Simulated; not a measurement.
# KCo2As2: elastic constants, part 2 of 2

Aim: for KCo2As2, tighten the relaxation for response calculations and get the elastic tensor.

DFT LDA, scalar-relativistic, plane waves, PAW.

### 3 Elastic constants, atoms relaxed

input.yaml

```yaml
crystal:
  lattice:
    - [-1.8438191903, 1.8438191903, 6.5702090412]
    - [1.8438191903, -1.8438191903, 6.5702090412]
    - [1.8438191903, 1.8438191903, -6.5702090412]
  atoms:
    - { symbol: K, position: [0.0, 0.0, 0.0] }
    - { symbol: Co, position: [0.75, 0.25, 0.5] }
    - { symbol: Co, position: [0.25, 0.75, 0.5] }
    - { symbol: As, position: [0.3494912369, 0.3494912369, 0.0] }
    - { symbol: As, position: [0.6505087631, 0.6505087631, 0.0] }
basis:
  ecutwfc: 420
kpoints:
  mp_grid: { grid: [14, 14, 14] }
hamiltonian:
  xc: lda
scf:
  occupations: { method: fermi_dirac, width: 0.15 }
output:
  forces: true
  stress: true
  eigenvalues: true
elastic:
  mode: relaxed_ion
  amplitude: 0.005
  stencil: two_point
```

The run is started by

```sh
dft run input.yaml --threads 2 --pin off --max-ram 5120MiB --backend cpu --events-out ev --progress --plain --runs-dir out
```

The log of the run:

```text
Warning: RAYON_NUM_THREADS=2 ignored (pool sized by the plan → 2); use --threads N
band count auto-derived: 47 (N_el = 73.0; filled up to band 37; 44 by the electrons, moments and atoms)
Engine: dft, x86_64-unknown-linux-gnu
Pseudopotentials: kind: paw
Pseudopotential: K, paw, valence charge 9, recommended cutoff 420 eV (normal), K.paw
Pseudopotential: Co, paw, valence charge 17, recommended cutoff 420 eV (normal), Co.paw
Pseudopotential: As, paw, valence charge 15, recommended cutoff 420 eV (normal), As.paw
Functional definition: SPW92
  exchange = slater_x
  correlation = pw_c
Crystal: 5 atoms, lattice volume = 89.346 Å³
Basis set: ecut = 420 eV, 1737 PW (Γ)
Bands: 47, of which v1, the nominal top of the filled ones, is band 37 counted from 1 (36 counted from 0)
Symmetry: 16 space group operations
Space group: I4/mmm (ITA 139), of the structure as read, at distance tolerance 4.5e-5 Å
k-points: 244 of 2744
Non-local potential: K, projectors of the file, l = 0: 3, l = 1: 2, l = 2: 2
Non-local potential: Co, projectors of the file, l = 0: 3, l = 1: 2, l = 2: 3, l = 3: 1
Non-local potential: As, projectors of the file, l = 0: 2, l = 1: 2, l = 2: 3, l = 3: 1
PAW form: soft (Blöchl's): semilocal exchange-correlation on the pseudo side does not see the compensation charge
PAW frozen core: K, regenerated for the run's functional, and the local potential with it (the file was generated under x = pbe(κ = 0.804, μ = 0.2195149727645171), c = pbe(β = 0.06672455060314922))
PAW frozen core: Co, regenerated for the run's functional, and the local potential with it (the file was generated under x = pbe(κ = 0.804, μ = 0.2195149727645171), c = pbe(β = 0.06672455060314922))
PAW frozen core: As, regenerated for the run's functional, and the local potential with it (the file was generated under x = pbe(κ = 0.804, μ = 0.2195149727645171), c = pbe(β = 0.06672455060314922))
PAW one-centre angular grid: K, 110 points (default); XC on 64 Gauss nodes
PAW one-centre angular grid: Co, 590 points (default); XC on 64 Gauss nodes
PAW one-centre angular grid: As, 590 points (default); XC on 64 Gauss nodes
Initial density: superposition of atomic densities (neutral atoms: chi_scale 0, normalization atom), corrected by the library's trained network
Initial wavefunctions: pseudopotential atomic-orbital guess
Functional: x = slater, c = lda
SCF iter   1: F=—  HF=-21171.579872 eV  |F-HF|=—  |Δ(HF+E_count)|=         —  Δρ=1.15e-2  dr2=5.55e-2  ethr=1.77e-3  ⟨swp⟩=6.6  Hψ=44042  notcnv=0  defer=110
preconditioner: auto → LDOS  [metal: Δε(μ)=0.011 eV  Ē_g=10.034 eV  σ=0.150 eV  W_gap=0.02  n_scr=32 (ndim 8)  ℏωp=23.2 eV  f_vac=0.040  D(μ)=2.14/eV (n_scr^D=12)  β→1.0]
SCF iter   2: F=—  HF=-21171.594858 eV  |F-HF|=—  |Δ(HF+E_count)|=   1.50e-2  Δρ=1.66e-2  dr2=1.38e-1  ethr=7.60e-5  ⟨swp⟩=2.0  Hψ=24494  notcnv=0  defer=389
SCF iter   3: F=—  HF=-21171.571046 eV  |F-HF|=—  |Δ(HF+E_count)|=   2.38e-2  Δρ=4.90e-3  dr2=1.36e-2  ethr=7.60e-5  ⟨swp⟩=2.0  Hψ=21909  notcnv=0  defer=389
SCF iter   4: F=—  HF=-21171.569489 eV  |F-HF|=—  |Δ(HF+E_count)|=   1.56e-3  Δρ=1.68e-3  dr2=1.57e-3  ethr=1.86e-5  ⟨swp⟩=1.5  Hψ=11224  notcnv=0  defer=389
SCF iter   5: F=—  HF=-21171.569271 eV  |F-HF|=—  |Δ(HF+E_count)|=   2.17e-4  Δρ=3.90e-4  dr2=1.01e-4  ethr=2.15e-6  ⟨swp⟩=2.4  Hψ=15751  notcnv=0  defer=389
SCF iter   6: F=—  HF=-21171.569254 eV  |F-HF|=—  |Δ(HF+E_count)|=   1.80e-5  Δρ=2.53e-5  dr2=1.62e-7  ethr=1.39e-7  ⟨swp⟩=2.1  Hψ=13539  notcnv=0  defer=389
SCF iter   7: F=—  HF=-21171.569210 eV  |F-HF|=—  |Δ(HF+E_count)|=   4.34e-5  Δρ=2.10e-5  dr2=2.20e-7  ethr=2.23e-10  ⟨swp⟩=2.0  Hψ=20349  notcnv=0  defer=239
SCF iter   8: F=—  HF=-21171.569210 eV  |F-HF|=—  |Δ(HF+E_count)|=   9.10e-9  Δρ=7.73e-6  dr2=2.77e-8  ethr=2.23e-10  ⟨swp⟩=1.0  Hψ=11077  notcnv=0  defer=239
SCF iter   9: F=—  HF=-21171.569210 eV  |F-HF|=—  |Δ(HF+E_count)|=   3.67e-9  Δρ=8.75e-7  dr2=4.22e-10  ethr=3.79e-11  ⟨swp⟩=2.0  Hψ=13316  notcnv=0  defer=239
SCF iter  10: F=—  HF=-21171.569210 eV  |F-HF|=—  |Δ(HF+E_count)|=  3.64e-11  Δρ=1.05e-7  dr2=4.82e-12  ethr=5.78e-13 (applied; sched 1.00e-12)  ⟨swp⟩=2.0  Hψ=19997  notcnv=0  defer=330
SCF iter  11: F=—  HF=-21171.569210 eV  |F-HF|=—  |Δ(HF+E_count)|=    0.00e0  Δρ=7.08e-8  dr2=2.96e-12  ethr=6.60e-15 (applied; sched 1.00e-12)  ⟨swp⟩=2.1  Hψ=15025  notcnv=0  defer=391
SCF iter  12: F=—  HF=-21171.569210 eV  |F-HF|=—  |Δ(HF+E_count)|=  3.64e-12  Δρ=1.48e-8  dr2=1.37e-13  ethr=4.06e-15 (applied; sched 1.00e-12)  ⟨swp⟩=2.3  Hψ=13544  notcnv=0  defer=391
SCF iter  13: F=-21171.569210 eV  HF=-21171.569210 eV  |F-HF|=7.28e-12  |Δ(HF+E_count)|=  3.64e-12  Δρ=1.27e-9  dr2=7.28e-16  ethr=1.00e-12  ⟨swp⟩=8.8  Hψ=39703  notcnv=0
SCF 1 converged in 13 iterations: F = -21171.569210 eV  dr2 = 7.28e-16
relax step   1: F+E_penalty+E_count = -21171.56921015 eV  Δ(F+E_penalty+E_count) = +0.000e0 eV  max|allowed force component| = 3.538e-4 eV/Å  Δτ_max = 0.0000 Å  (13 SCF iters, accepted)
[... from here on, the SCF cycles and remarks between the steps are left out ...]
relax step   2: F+E_penalty+E_count = -21171.56921015 eV  Δ(F+E_penalty+E_count) = -6.912e-9 eV  max|allowed force component| = 1.314e-4 eV/Å  Δτ_max = 0.0000 Å  (8 SCF iters, accepted)
relax step   3: F+E_penalty+E_count = -21171.56921015 eV  Δ(F+E_penalty+E_count) = -1.110e-9 eV  max|allowed force component| = 1.728e-8 eV/Å  Δτ_max = 0.0000 Å  (6 SCF iters, accepted)
relax step   1: F+E_penalty+E_count = -21171.56787267 eV  Δ(F+E_penalty+E_count) = +0.000e0 eV  max|allowed force component| = 6.793e-2 eV/Å  Δτ_max = 0.0000 Å  (14 SCF iters, accepted)
relax step   2: F+E_penalty+E_count = -21171.56834332 eV  Δ(F+E_penalty+E_count) = -4.706e-4 eV  max|allowed force component| = 1.592e-2 eV/Å  Δτ_max = 0.0044 Å  (11 SCF iters, accepted)
relax step   3: F+E_penalty+E_count = -21171.56836348 eV  Δ(F+E_penalty+E_count) = -2.016e-5 eV  max|allowed force component| = 3.112e-3 eV/Å  Δτ_max = 0.0011 Å  (9 SCF iters, accepted)
relax step   4: F+E_penalty+E_count = -21171.56836452 eV  Δ(F+E_penalty+E_count) = -1.038e-6 eV  max|allowed force component| = 1.406e-4 eV/Å  Δτ_max = 0.0003 Å  (7 SCF iters, accepted)
relax step   5: F+E_penalty+E_count = -21171.56836452 eV  Δ(F+E_penalty+E_count) = -1.251e-9 eV  max|allowed force component| = 2.453e-7 eV/Å  Δτ_max = 0.0000 Å  (6 SCF iters, accepted)
relax step   1: F+E_penalty+E_count = -21171.56791933 eV  Δ(F+E_penalty+E_count) = +0.000e0 eV  max|allowed force component| = 6.499e-2 eV/Å  Δτ_max = 0.0000 Å  (14 SCF iters, accepted)
relax step   2: F+E_penalty+E_count = -21171.56838834 eV  Δ(F+E_penalty+E_count) = -4.690e-4 eV  max|allowed force component| = 2.776e-3 eV/Å  Δτ_max = 0.0041 Å  (11 SCF iters, accepted)
relax step   3: F+E_penalty+E_count = -21171.56838942 eV  Δ(F+E_penalty+E_count) = -1.080e-6 eV  max|allowed force component| = 1.691e-5 eV/Å  Δτ_max = 0.0002 Å  (8 SCF iters, accepted)
relax step   1: F+E_penalty+E_count = -21171.56837684 eV  Δ(F+E_penalty+E_count) = +0.000e0 eV  max|allowed force component| = 8.000e-2 eV/Å  Δτ_max = 0.0000 Å  (14 SCF iters, accepted)
relax step   2: F+E_penalty+E_count = -21171.56878410 eV  Δ(F+E_penalty+E_count) = -4.073e-4 eV  max|allowed force component| = 6.321e-4 eV/Å  Δτ_max = 0.0051 Å  (11 SCF iters, accepted)
relax step   3: F+E_penalty+E_count = -21171.56878412 eV  Δ(F+E_penalty+E_count) = -2.555e-8 eV  max|allowed force component| = 2.021e-6 eV/Å  Δτ_max = 0.0000 Å  (7 SCF iters, accepted)
relax step   1: F+E_penalty+E_count = -21171.56836037 eV  Δ(F+E_penalty+E_count) = +0.000e0 eV  max|allowed force component| = 7.911e-2 eV/Å  Δτ_max = 0.0000 Å  (14 SCF iters, accepted)
relax step   2: F+E_penalty+E_count = -21171.56876576 eV  Δ(F+E_penalty+E_count) = -4.054e-4 eV  max|allowed force component| = 9.849e-4 eV/Å  Δτ_max = 0.0051 Å  (11 SCF iters, accepted)
relax step   3: F+E_penalty+E_count = -21171.56876583 eV  Δ(F+E_penalty+E_count) = -6.257e-8 eV  max|allowed force component| = 3.223e-6 eV/Å  Δτ_max = 0.0001 Å  (7 SCF iters, accepted)
relax step   1: F+E_penalty+E_count = -21171.56867717 eV  Δ(F+E_penalty+E_count) = +0.000e0 eV  max|allowed force component| = 5.598e-2 eV/Å  Δτ_max = 0.0000 Å  (13 SCF iters, accepted)
relax step   2: F+E_penalty+E_count = -21171.56895536 eV  Δ(F+E_penalty+E_count) = -2.782e-4 eV  max|allowed force component| = 1.502e-2 eV/Å  Δτ_max = 0.0032 Å  (9 SCF iters, accepted)
relax step   3: F+E_penalty+E_count = -21171.56897612 eV  Δ(F+E_penalty+E_count) = -2.076e-5 eV  max|allowed force component| = 1.964e-3 eV/Å  Δτ_max = 0.0013 Å  (8 SCF iters, accepted)
relax step   4: F+E_penalty+E_count = -21171.56897655 eV  Δ(F+E_penalty+E_count) = -4.339e-7 eV  max|allowed force component| = 3.060e-5 eV/Å  Δτ_max = 0.0002 Å  (8 SCF iters, accepted)
relax step   1: F+E_penalty+E_count = -21171.56867717 eV  Δ(F+E_penalty+E_count) = +0.000e0 eV  max|allowed force component| = 5.598e-2 eV/Å  Δτ_max = 0.0000 Å  (13 SCF iters, accepted)
relax step   2: F+E_penalty+E_count = -21171.56897639 eV  Δ(F+E_penalty+E_count) = -2.992e-4 eV  max|allowed force component| = 1.355e-3 eV/Å  Δτ_max = 0.0046 Å  (9 SCF iters, accepted)
relax step   3: F+E_penalty+E_count = -21171.56897655 eV  Δ(F+E_penalty+E_count) = -1.685e-7 eV  max|allowed force component| = 1.357e-4 eV/Å  Δτ_max = 0.0001 Å  (8 SCF iters, accepted)
relax step   4: F+E_penalty+E_count = -21171.56897656 eV  Δ(F+E_penalty+E_count) = -1.572e-9 eV  max|allowed force component| = 3.828e-6 eV/Å  Δτ_max = 0.0000 Å  (5 SCF iters, accepted)
relax step   1: F+E_penalty+E_count = -21171.56880425 eV  Δ(F+E_penalty+E_count) = +0.000e0 eV  max|allowed force component| = 3.770e-4 eV/Å  Δτ_max = 0.0000 Å  (12 SCF iters, accepted)
relax step   2: F+E_penalty+E_count = -21171.56880426 eV  Δ(F+E_penalty+E_count) = -9.128e-9 eV  max|allowed force component| = 7.625e-8 eV/Å  Δτ_max = 0.0000 Å  (7 SCF iters, accepted)
relax step   1: F+E_penalty+E_count = -21171.56880425 eV  Δ(F+E_penalty+E_count) = +0.000e0 eV  max|allowed force component| = 3.770e-4 eV/Å  Δτ_max = 0.0000 Å  (12 SCF iters, accepted)
relax step   2: F+E_penalty+E_count = -21171.56880426 eV  Δ(F+E_penalty+E_count) = -7.869e-9 eV  max|allowed force component| = 1.402e-4 eV/Å  Δτ_max = 0.0000 Å  (6 SCF iters, accepted)
relax step   3: F+E_penalty+E_count = -21171.56880426 eV  Δ(F+E_penalty+E_count) = -1.270e-9 eV  max|allowed force component| = 4.614e-8 eV/Å  Δτ_max = 0.0000 Å  (6 SCF iters, accepted)
iter 1 solved again at ethr=1.00e-12 eV; its pass at ethr=3.10e-3 eV (dr2=4.49e-13 eV) is discarded
SCF iter   1: F=—  HF=-21171.568804 eV  |F-HF|=—  |Δ(HF+E_count)|=         —  Δρ=4.31e-9  dr2=1.12e-14  ethr=1.00e-12  ⟨swp⟩=2.8  Hψ=78172  notcnv=0
SCF iter   2: F=-21171.568804 eV  HF=-21171.568804 eV  |F-HF|=3.64e-12  |Δ(HF+E_count)|=  7.28e-12  Δρ=5.36e-9  dr2=1.50e-14  ethr=1.00e-12  ⟨swp⟩=4.2  Hψ=66566  notcnv=0
SCF 39 converged in 2 iterations: F = -21171.568804 eV  dr2 = 1.50e-14
SCF converged after 9 iterations
Free energy (F): -21171.569210 eV
Harris-Foulkes:  -21171.569210 eV  (|F-HF|=7.28e-12)
Internal energy: -21171.398343 eV  (E = F + TS)
E sigma→0 (E₀):  -21171.483777 eV
Entropy (-TS):   -0.170867 eV (-34.173 meV/atom)
Fermi energy:    11.462772 eV
--- Per-component energies (eV) ---
  E_band       = -1209.574423
  E_kinetic    = 1380.951799
  E_local      = -14524.676821  (includes V_loc(G=0)·N_el)
  E_nonlocal   = -388.457679
  E_hartree    = 6813.145012
  E_xc         = -609.817227
  E_vxc        = -736.777684  (∫ρ·V_xc dr)
  E_paw        = -7161.564213  (= ΣΔE_a)
  E_vpaw       = -566.904184  (= ΣTr[D̂ρ^β])
  E_aug_tail   = 0.000117  (compensation charges beyond the density's cutoff)
  E_ewald      = -6686.223791
  E_core_change = 5.244461  (= ΣΔE_core)
  E_smearing   = -0.170867  (= −TS)
  E_closure    = -0.000000  (closes the sum)
  Σ components = -21171.569210   (vs F -21171.569210, Δ=0.00e0)
--- Forces (eV/Å), atoms counted from 1 ---
  atom   1  K      0.00000000     0.00000000     0.00000000
  atom   2  Co     0.00000000    -0.00000000     0.00000000
  atom   3  Co     0.00000000    -0.00000000     0.00000000
  atom   4  As     0.00000000     0.00000000     0.00000008
  atom   5  As     0.00000000     0.00000000    -0.00000008
  max |Σ_I F_I| component: 6.61e-18 eV/Å
--- Stress (GPa, compression-positive) ---
        0.003595       0.000000       0.000000
        0.000000       0.003595       0.000000
        0.000000       0.000000      -0.002742
  P = ⅓ Tr σ = 0.0015 GPa (0.015 kbar)
--- Band table (eV; the first three rows and the last of 244) ---
  k-point 0: bands = ["-82.7966", "-82.7745", "-46.6249", "-46.6249", "-46.5204", "-46.5204", "-46.4083", "-46.3845", "-24.2240", "-24.2207", "-24.2097", "-24.2097", "-24.2092", "-24.2092", "-24.2050", "-24.2032", "-24.1887", "-24.1884", "-18.9890", "-2.8735", "-2.5862", "-2.5862", "-1.5527", "0.3451", "5.9617", "7.0036", "7.6281", "7.6281", "8.1770", "8.8935", "8.8935", "10.0667", "10.0712", "10.7029", "11.1274", "11.1274", "11.3518", "13.5549", "14.3183", "14.3183", "14.5932", "15.0542", "16.5168", "16.6197", "17.1053", "18.2950", "18.2950"]
[... 3 lines left out ...]
--- Elastic constants: 4 strain directions × 2 members + reference (group order 16) ---
  dense FFT box of the reference and of every strained cell: 48×48×48
  strains applied: 11, 33, 23, 12; error gains: componentwise 1.00 (the most a stress slope's error grows in a printed constant), spectral 1.41 (1 for all six strains in a standard setting)
  reference relaxed by the batch: 3 steps; max|allowed force component| 3.54e-4 eV/Å at the deck's positions, 1.73e-8 at the last accepted step, 7.79e-8 by the solve of record
  largest displacement 2.3e-5 Å; the constants are those of the deck's cell at these positions:
  atoms:
    - { symbol: K, position: [5.1568097267090566e-23, 5.156809726709074e-23, -3.570181067230216e-38] }
    - { symbol: Co, position: [0.75, 0.24999999999999994, 0.49999999999999994] }
    - { symbol: Co, position: [0.24999999999999994, 0.75, 0.49999999999999994] }
    - { symbol: As, position: [0.3494929655435476, 0.3494929655435476, -7.4973802411834555e-37] }
    - { symbol: As, position: [0.6505070344564525, 0.6505070344564525, -5.967302640941935e-37] }
  C = ∂σ_k/∂η_j (tension-positive GPa; Voigt order 11 22 33 23 13 12):
       119.914     42.353     38.206      0.000      0.000      0.000
        42.353    119.914     38.206      0.000      0.000      0.000
        38.203     38.203     62.023      0.000      0.000      0.000
         0.000      0.000      0.000     33.562      0.000      0.000
         0.000      0.000      0.000      0.000     33.562      0.000
         0.000     -0.000      0.000      0.000      0.000     58.984
  reference stress σ⁰ (GPa):     -0.004     -0.004      0.003     -0.000     -0.000     -0.000
  C* (energy form; C + prestress term) asymmetry max|C*_kj − C*_jk| = 3.620e-3 GPa — a small one proves nothing (zero by symmetry where the batch's group is 432, −43m or m−3m); a large one is finite-difference/SCF noise where every solve meets its electron count
  moduli (Voigt/Reuss/Hill, GPa): K = 59.93/53.52/56.73   G = 37.43/32.75/35.09   E = 87.28   ν = 0.244
  mechanically stable: yes (min eigenvalue of sym C = 33.56 GPa)
  the stresses are not corrected for the forces that the relaxations left standing (`elastic.f_tol`)
  strain η (Voigt 11):  stress-route row diagonal C_11 = 119.91 GPa, energy-path curvature d²(F+E_count+ΔE)/dδ²/Ω₀ = 119.92 GPa
         δ    σ_11 (GPa)             F (eV)   n_scf  n_hpsi   n_pw
    -5.000e-3      -0.6066      -21171.5683645       2  153313   1762   relax 5 steps, max|allowed force component| 2.45e-7 eV/Å
     5.000e-3       0.5925      -21171.5683894       2  156550   1774   relax 3 steps, max|allowed force component| 1.69e-5 eV/Å
  strain η (Voigt 33):  stress-route row diagonal C_33 = 62.02 GPa, energy-path curvature d²(F+E_count+ΔE)/dδ²/Ω₀ = 62.04 GPa
         δ    σ_33 (GPa)             F (eV)   n_scf  n_hpsi   n_pw
    -5.000e-3      -0.3116      -21171.5687841       2   88150   1766   relax 3 steps, max|allowed force component| 2.02e-6 eV/Å
     5.000e-3       0.3086      -21171.5687658       2   87478   1780   relax 3 steps, max|allowed force component| 3.22e-6 eV/Å
  strain η (Voigt 23):  stress-route row diagonal C_44 = 33.56 GPa, energy-path curvature d²(F+E_count+ΔE)/dδ²/Ω₀ = 33.56 GPa
         δ    σ_23 (GPa)             F (eV)   n_scf  n_hpsi   n_pw
    -5.000e-3      -0.1678      -21171.5689766       2  274294   1766   relax 4 steps, max|allowed force component| 3.06e-5 eV/Å
     5.000e-3       0.1678      -21171.5689766       2  277683   1766   relax 4 steps, max|allowed force component| 3.83e-6 eV/Å
  strain η (Voigt 12):  stress-route row diagonal C_66 = 58.98 GPa, energy-path curvature d²(F+E_count+ΔE)/dδ²/Ω₀ = 58.98 GPa
         δ    σ_12 (GPa)             F (eV)   n_scf  n_hpsi   n_pw
    -5.000e-3      -0.2949      -21171.5688043       2  154115   1766   relax 2 steps, max|allowed force component| 7.63e-8 eV/Å
     5.000e-3       0.2949      -21171.5688043       2  153302   1766   relax 3 steps, max|allowed force component| 4.61e-8 eV/Å
```

It took 1.5 h on 2 threads of Intel Xeon at 2.50GHz (Skylake/Cascade Lake), shared host; peak memory 2.4 GiB.

Derived from the tensor and the density, 5.702 g/cm³, with v_l = √((B+4G/3)/ρ), v_t = √(G/ρ), v_m = [(2/v_t³+1/v_l³)/3]^(−1/3) and Θ = (ħ/k_B)·v_m·(6π²n/V)^(1/3):

| quantity | value |
| --- | --- |
| bulk modulus B | 56.7 GPa |
| shear modulus G | 35.1 GPa |
| B/G | 1.62 |
| universal anisotropy index | 0.83 |
| sound speeds v_l, v_t | 4261, 2481 m/s |
| Debye temperature Θ | 313 K |

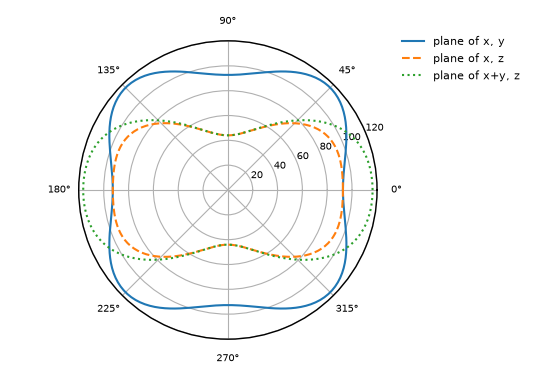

Young's modulus (GPa, as the radius) by direction in planes through the Cartesian axes; the angle runs from the first direction named to the second, and planes that repeat another are left out.

### 4 Summary of results

This closing draws on all 2 parts.

| quantity | value |
| --- | --- |
| C11, C12, C44 (relaxed-ion) | 120, 42, 34 GPa |
| C33, C13, C66 (relaxed-ion) | 62, 38, 59 GPa |
| B, G, E (Hill) (relaxed-ion) | 57, 35, 87 GPa |
| Poisson ratio (relaxed-ion) | 0.24 |
| Debye temperature | 313 K |

The tensor is positive definite (least eigenvalue 34 GPa), so the crystal resists every homogeneous strain. By Pugh's rule of thumb B/G = 1.62 (under 1.75) points to a brittle solid; Young's modulus ranges from about 44 to 117 GPa with direction. Measured Debye temperature of KCo2As2: 266 K (“KCo2As2: A New Portal for the Physics of High-Purity Metals”, 2022, arxiv:2201.10325). This calculation gives 313 K (+17.8 %). Spin polarisation is off in the runs that give these values; a magnetic solution could lie lower. Against the measured lattice constant a of KCo2As2, 3.8102 Å (295 K; powder; “Physical properties and electronic structure of single-crystal KCo2As2”, 2020, arxiv:2010.03447), the calculated 3.688 Å is off by -3.2 %. 3 values of this kind are on record (3.805 to 3.813 Å); this one was drawn at random among those near their median, those with a stated uncertainty first. That is the cell relaxed with LDA. Against the measured lattice constant c of KCo2As2, 13.58 Å (300 K; “KCo2As2: A New Portal for the Physics of High-Purity Metals”, 2022, arxiv:2201.10325), the calculated 13.140 Å is off by -3.2 %. 3 values of this kind are on record (13.563 to 13.58 Å); this one was drawn at random among those near their median, those with a stated uncertainty first. The calculation is for a static lattice.
